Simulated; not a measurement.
**SiHI₃: single points with varied inputs**

Aim: run SiHI₃ under a spread of inputs, and see what each costs and gives.

The runs use an electronic-structure code, Gaussian basis; the settings change from run to run.

1 further run of the same task is left out (for a known fault of the program).

## 1. The geometry

An earlier PBE0-D4 in a triple-zeta def2 set relaxation fixed the geometry. I takes a core potential in def2 sets; no spin-orbit term is included.

SMILES `I[SiH](I)I`, 5 atoms, charge 0, spin multiplicity 1.

Atoms are counted from 1 here; the program's logs count them from 0.

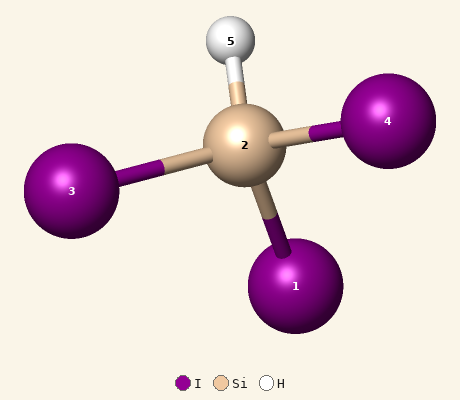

The geometry (iodine purple, silicon light orange, hydrogen white); atoms are numbered from 1 in the order of the file.

## 2. PBE0/def2-SVPD

This run has D3(BJ) with three-body dispersion.

Contents of in.yaml:

```yaml
crystal:
  periodic: [false, false, false]
  atoms:
    - {symbol: I, position_ang: [-1.466705, -0.160755, 1.852922]}
    - {symbol: Si, position_ang: [0.070368, 0.135316, -0.000806]}
    - {symbol: I, position_ang: [1.912482, -1.435735, 0.157674]}
    - {symbol: I, position_ang: [-1.086803, -0.115902, -2.118464]}
    - {symbol: H, position_ang: [0.620459, 1.503377, 0.067374]}
basis:
  gaussian: {orbitals: def2-SVPD}
hamiltonian: {xc: {name: PBE0}, dispersion: d3bjatm}
output: {forces: true}
```

Launch:

```bash
dft run in.yaml --threads 4 --pin off --events-out ev --progress --plain --max-ram 10444MiB
```

What it wrote:

```text
Functional definition: PBE0
  name "PBE0"
  cite "Adamo & Barone, J. Chem. Phys. 110, 6158 (1999) doi:10.1063/1.478522"
  cite "Perdew, Burke & Ernzerhof, Phys. Rev. Lett. 77, 3865 (1996) doi:10.1103/PhysRevLett.77.3865"
  parent pbe
  parameter a = 0.25
  parameter kappa = 0.804
  parameter beta = 0.06672455060314922
  exchange = (1 - a)*pbe_x(kappa = kappa, mu = beta*pi^2/3) + a*exact_x
  correlation = pbe_c(beta = beta)
1635 factors; integrals over basis functions are off by at most 1.0e-3 eV
mean field evaluation 1: about -32194.7041 eV, gradient 9.2e0 eV
mean field evaluation 2: about -32194.6697 eV, gradient 1.0e1 eV
mean field evaluation 4: about -32194.9763 eV, gradient 4.1e-1 eV
mean field evaluation 8: about -32194.9924 eV, gradient 3.4e-2 eV
mean field -32194.99238186 eV, -1183.1441474836 hartree, gradient 6.6e-5 eV, S^2 0.000000; 0 other end points of the search recorded, 0 dependent functions left out
the calculation of the forces begins
reference -32194.99244262 eV, -1183.1441497165 hartree; 45, 45 occupied and 92, 92 virtual orbitals, 1635 factors
Total energy: -32195.24732415 eV, -1183.1535164400 hartree
Atom 0 at    -1.466705    -0.160755     1.852922 Å, force    -0.109503    -0.022317     0.131410 eV/Å
Atom 1 at     0.070368     0.135316    -0.000806 Å, force     0.010197     0.025781     0.001387 eV/Å
Atom 2 at     1.912482    -1.435735     0.157674 Å, force     0.129838    -0.112128     0.011082 eV/Å
Atom 3 at    -1.086803    -0.115902    -2.118464 Å, force    -0.082351    -0.019033    -0.150083 eV/Å
Atom 4 at     0.620459     1.503377     0.067374 Å, force     0.051820     0.127696     0.006203 eV/Å
Dipole moment:     0.027538     0.068316     0.003382 e Å
```

It took 2.2 s on 4 threads of Intel Xeon 6975P-C, shared host; peak memory 0.48 GiB.

Largest force 0.173 eV/Å, dipole 0.35 D.

## 3. B2PLYP/def2-TZVP

Options: atoms shaken by 0.08 Å.

Contents of in.yaml:

```yaml
crystal:
  periodic: [false, false, false]
  atoms:
    - {symbol: I, position_ang: [-1.574053, -0.182080, 1.891523]}
    - {symbol: Si, position_ang: [0.178354, 0.088535, 0.063539]}
    - {symbol: I, position_ang: [1.912749, -1.554462, 0.192859]}
    - {symbol: I, position_ang: [-1.006697, -0.216323, -1.962107]}
    - {symbol: H, position_ang: [0.608552, 1.547446, 0.056065]}
basis:
  gaussian: {orbitals: def2-TZVP}
hamiltonian: {xc: {name: B2PLYP}}
```

Same command.

What it wrote (excerpt; [...] marks lines left out):

```text
Functional definition: B2PLYP
  name "B2PLYP"
  cite "Grimme, J. Chem. Phys. 124, 034108 (2006) doi:10.1063/1.2148954"
  cite "Becke, Phys. Rev. A 38, 3098 (1988) doi:10.1103/PhysRevA.38.3098"
  cite "Lee, Yang & Parr, Phys. Rev. B 37, 785 (1988) doi:10.1103/PhysRevB.37.785"
[...]
1704 factors; integrals over basis functions are off by at most 1.2e-3 eV
[...]
mean field -32169.79814726 eV, -1182.2182764395 hartree, gradient 6.3e-6 eV, S^2 0.000000; 0 other end points of the search recorded, 0 dependent functions left out
17 core orbitals not correlated: weight in the atoms' cores, before any rotation towards them, 1.000 or more for the frozen orbitals, at most 0.000 for the correlated occupied ones
reference -32169.79830287 eV, -1182.2182821579 hartree; 28, 28 occupied and 148, 148 virtual orbitals, 1704 factors
second order -50.52277376 eV of doubles, -0.00000000 eV of singles
Total energy: -32183.43945178 eV, -1182.7195851343 hartree
```

Run time: 3.6 s. Hardware: 4 threads of Intel Xeon 6975P-C, shared host; peak memory 0.64 GiB.

## 4. wB97X-V/def2-mTZVPP

This run has relativity set to scalar.

Contents of in.yaml:

```yaml
crystal:
  periodic: [false, false, false]
  atoms:
    - {symbol: I, position_ang: [-1.466705, -0.160755, 1.852922]}
    - {symbol: Si, position_ang: [0.070368, 0.135316, -0.000806]}
    - {symbol: I, position_ang: [1.912482, -1.435735, 0.157674]}
    - {symbol: I, position_ang: [-1.086803, -0.115902, -2.118464]}
    - {symbol: H, position_ang: [0.620459, 1.503377, 0.067374]}
basis:
  gaussian: {orbitals: def2-mTZVPP}
hamiltonian: {xc: {name: wB97X-V}, pseudopotentials: {relativity: scalar}}
output: {forces: true}
```

The command is unchanged.

What it wrote (excerpt; [...] marks lines left out):

```text
Functional definition: wB97X-V
  name "wB97X-V"
  cite "Mardirossian & Head-Gordon, Phys. Chem. Chem. Phys. 16, 9904 (2014) doi:10.1039/C3CP54374A"
  cite "Becke, J. Chem. Phys. 107, 8554 (1997) doi:10.1063/1.475007"
  cite "Vydrov & Van Voorhis, J. Chem. Phys. 133, 244103 (2010) doi:10.1063/1.3521275"
[...]
      + integral(e_c_pw_opposite_spin*poly(b97_u_opposite, cos0, cos1)) + vv10(b, c)
1301 factors; integrals over basis functions are off by at most 4.6e-4 eV
346 factors; integrals over basis functions are off by at most 1.2e-5 eV
[...]
mean field -32205.42903204 eV, -1183.5276873036 hartree, gradient 4.9e-5 eV, S^2 0.000000; 0 other end points of the search recorded, 0 dependent functions left out
[...]
reference -32205.42903023 eV, -1183.5276872373 hartree; 45, 45 occupied and 95, 95 virtual orbitals, 1301 factors
Total energy: -32205.42903023 eV, -1183.5276872373 hartree
Relativity: scalar
Atom 0 at    -1.466705    -0.160755     1.852922 Å, force    -0.042326    -0.021258     0.043509 eV/Å
Atom 1 at     0.070368     0.135316    -0.000806 Å, force     0.084083     0.209268     0.010348 eV/Å
Atom 2 at     1.912482    -1.435735     0.157674 Å, force     0.037857    -0.050796     0.003086 eV/Å
Atom 3 at    -1.086803    -0.115902    -2.118464 Å, force    -0.033012    -0.019898    -0.050833 eV/Å
Atom 4 at     0.620459     1.503377     0.067374 Å, force    -0.046602    -0.117315    -0.006110 eV/Å
Dipole moment:     0.034579     0.085819     0.004259 e Å
```

Run time: 4 s. Hardware: 4 threads of Intel Xeon 6975P-C, shared host; peak memory 0.52 GiB.

Largest force 0.226 eV/Å, dipole 0.44 D.

## 5. wB97X/def2-TZVP

Set apart from the defaults: multiplicity 3, coordinates scaled by 1.25.

Contents of in.yaml:

```yaml
crystal:
  periodic: [false, false, false]
  atoms:
    - {symbol: I, position_ang: [-1.833381, -0.200944, 2.316152]}
    - {symbol: Si, position_ang: [0.087960, 0.169145, -0.001008]}
    - {symbol: I, position_ang: [2.390602, -1.794669, 0.197093]}
    - {symbol: I, position_ang: [-1.358503, -0.144877, -2.648080]}
    - {symbol: H, position_ang: [0.775574, 1.879221, 0.084217]}
basis:
  gaussian: {orbitals: def2-TZVP}
magnetization: {spin_polarized: true, initial_magnetization: 2}
hamiltonian: {xc: {name: wB97X}}
output: {forces: true}
```

Same command.

What it wrote (excerpt; [...] marks lines left out):

```text
Functional definition: wB97X
  name "wB97X"
  cite "Chai & Head-Gordon, J. Chem. Phys. 128, 084106 (2008) doi:10.1063/1.2834918"
  cite "Becke, J. Chem. Phys. 107, 8554 (1997) doi:10.1063/1.475007"
[...]
  # The coefficients of nought are those of the uniform gas.
[...]
      + exact_x_lr(omega)
[...]
      + integral(e_c_pw_opposite_spin*poly(b97_u_opposite, 1, cos1, cos2, cos3, cos4))
1463 factors; their error is unknown
289 factors; integrals over basis functions are off by at most 7.4e-5 eV
[...]
mean field -32198.50304330 eV, -1183.2731619120 hartree, gradient 5.3e-9 eV, S^2 2.073343; 6 other end points of the search recorded, 0 dependent functions left out
[...]
reference -32198.50300990 eV, -1183.2731606846 hartree; 46, 44 occupied and 147, 149 virtual orbitals, 1463 factors
Total energy: -32198.50300990 eV, -1183.2731606846 hartree
Atom 0 at    -1.833381    -0.200944     2.316152 Å, force     1.246589     0.250445    -1.346039 eV/Å
Atom 1 at     0.087960     0.169145    -0.001008 Å, force    -1.272011     2.033392    -0.098240 eV/Å
Atom 2 at     2.390602    -1.794669     0.197093 Å, force     0.003991     0.076601     0.001242 eV/Å
Atom 3 at    -1.358503    -0.144877    -2.648080 Å, force     0.968173     0.217583     1.562964 eV/Å
Atom 4 at     0.775574     1.879221     0.084217 Å, force    -0.946742    -2.578021    -0.119927 eV/Å
Dipole moment:     1.035491    -0.299171     0.095621 e Å
```

Run time: 56 s. Hardware: 4 threads of Intel Xeon 6975P-C, shared host; peak memory 1.3 GiB.

Largest force 2.749 eV/Å, dipole 5.20 D, ⟨S²⟩ 2.073.

## 6. HF/def2-SVPD

Contents of in.yaml:

```yaml
crystal:
  periodic: [false, false, false]
  atoms:
    - {symbol: I, position_ang: [-1.466705, -0.160755, 1.852922]}
    - {symbol: Si, position_ang: [0.070368, 0.135316, -0.000806]}
    - {symbol: I, position_ang: [1.912482, -1.435735, 0.157674]}
    - {symbol: I, position_ang: [-1.086803, -0.115902, -2.118464]}
    - {symbol: H, position_ang: [0.620459, 1.503377, 0.067374]}
basis:
  gaussian: {orbitals: def2-SVPD}
hamiltonian: {xc: {name: HF}}
```

The command is unchanged.

What it wrote:

```text
Functional definition: HF
  name "HF"
  cite "Fock, Z. Phys. 61, 126 (1930) doi:10.1007/BF01340294"
  parent pbe
  exchange = exact_x
  correlation = 0
1635 factors; integrals over basis functions are off by at most 1.0e-3 eV
mean field evaluation 1: about -32094.2223 eV, gradient 2.0e1 eV
mean field evaluation 2: about -32094.2727 eV, gradient 2.0e1 eV
mean field evaluation 4: about -32095.8333 eV, gradient 1.8e0 eV
mean field evaluation 8: about -32095.8604 eV, gradient 9.7e-2 eV
mean field -32095.86050587 eV, -1179.5011182349 hartree, gradient 3.5e-5 eV, S^2 0.000000; 0 other end points of the search recorded, 0 dependent functions left out
reference -32095.86050587 eV, -1179.5011182349 hartree; 45, 45 occupied and 92, 92 virtual orbitals, 1635 factors
Total energy: -32095.86050587 eV, -1179.5011182349 hartree
```

It took 1 s on 4 threads of Intel Xeon 6975P-C, shared host; peak memory 0.46 GiB.

## 7. PBE/def2-TZVPD

Options: charge +1, multiplicity 2, D3(BJ) with three-body dispersion.

in.yaml, as its differences from that of step 6:

```diff
@@ -9,3 +9,5 @@
 basis:
-  gaussian: {orbitals: def2-SVPD}
-hamiltonian: {xc: {name: HF}}
+  gaussian: {orbitals: def2-TZVPD}
+total_charge: 1
+magnetization: {spin_polarized: true, initial_magnetization: 1}
+hamiltonian: {xc: {name: PBE}, dispersion: d3bjatm}
```

Same command.

What it wrote:

```text
Functional definition: PBE
  name "PBE"
  cite "Perdew, Burke & Ernzerhof, Phys. Rev. Lett. 77, 3865 (1996) doi:10.1103/PhysRevLett.77.3865"
  parent pbe
  parameter kappa = 0.804
  parameter beta = 0.06672455060314922
  exchange = pbe_x(kappa = kappa, mu = beta*pi^2/3)
  correlation = pbe_c(beta = beta)
1568 factors; their error is unknown
mean field evaluation 1: about -32183.0355 eV, gradient 2.7e1 eV
mean field evaluation 2: about -32163.0658 eV, gradient 6.6e1 eV
mean field evaluation 4: about -32186.6816 eV, gradient 3.2e0 eV
mean field evaluation 8: about -32186.7228 eV, gradient 6.8e-2 eV
mean field evaluation 16: about -32186.6914 eV, gradient 6.8e-4 eV
mean field evaluation 32: about -32186.5897 eV, gradient 2.0e0 eV
mean field -32186.69140708 eV, -1182.8390922873 hartree, gradient 1.1e-5 eV, S^2 0.752073; 8 other end points of the search recorded, 0 dependent functions left out
reference -32186.69144905 eV, -1182.8390938297 hartree; 45, 44 occupied and 184, 185 virtual orbitals, 1568 factors
Total energy: -32186.94176629 eV, -1182.8482928186 hartree
```

It took 8.5 s on 4 threads of Intel Xeon 6975P-C, shared host; peak memory 0.55 GiB.

⟨S²⟩ 0.752.

## 8. All runs side by side

| level | charge | multiplicity | geometry | functions | energy (eV) | time |
| --- | --- | --- | --- | --- | --- | --- |
| PBE0/def2-SVPD | 0 | 1 | relaxed | 137 | -32195.247 | 2.2 s |
| B2PLYP/def2-TZVP | 0 | 1 | shaken | 193 | -32183.439 | 3.6 s |
| wB97X-V/def2-mTZVPP | 0 | 1 | relaxed | 140 | -32205.429 | 4 s |
| wB97X/def2-TZVP | 0 | 3 | scaled | 193 | -32198.503 | 56 s |
| HF/def2-SVPD | 0 | 1 | relaxed | 137 | -32095.861 | 1 s |
| PBE/def2-TZVPD | 1 | 2 | relaxed | 229 | -32186.942 | 8.5 s |

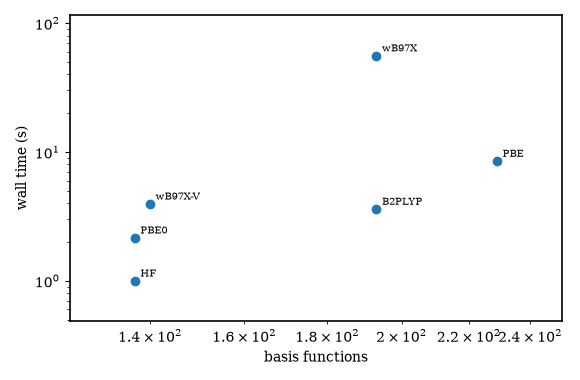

Wall time against the number of basis functions (shared host).

## 9. Results

```
                                         quantity                  value
                                             runs                      6
                                         quickest      HF/def2-SVPD, 1 s
                                          slowest  wB97X/def2-TZVP, 56 s
spread of total energies, same state and geometry               109.6 eV
                  dipole, same state and geometry         0.35 to 0.44 D
```

What this shows: Run time spans a factor of 56, from HF/def2-SVPD to wB97X/def2-TZVP. The jobs differ in tasks and options as well as level. The totals spread over 110 eV; they can't be compared across methods or bases. Some of these runs are scalar-relativistic and others not, which shifts the totals of all-electron atoms past neon by eV; core potentials, where a basis has them, take the core out of the total altogether. At the PBE0-D4/def2-TZVP geometry and in the same state, runs without warnings or point charges leave forces up to 0.23 eV/Å (wB97X-V/def2-mTZVPP).
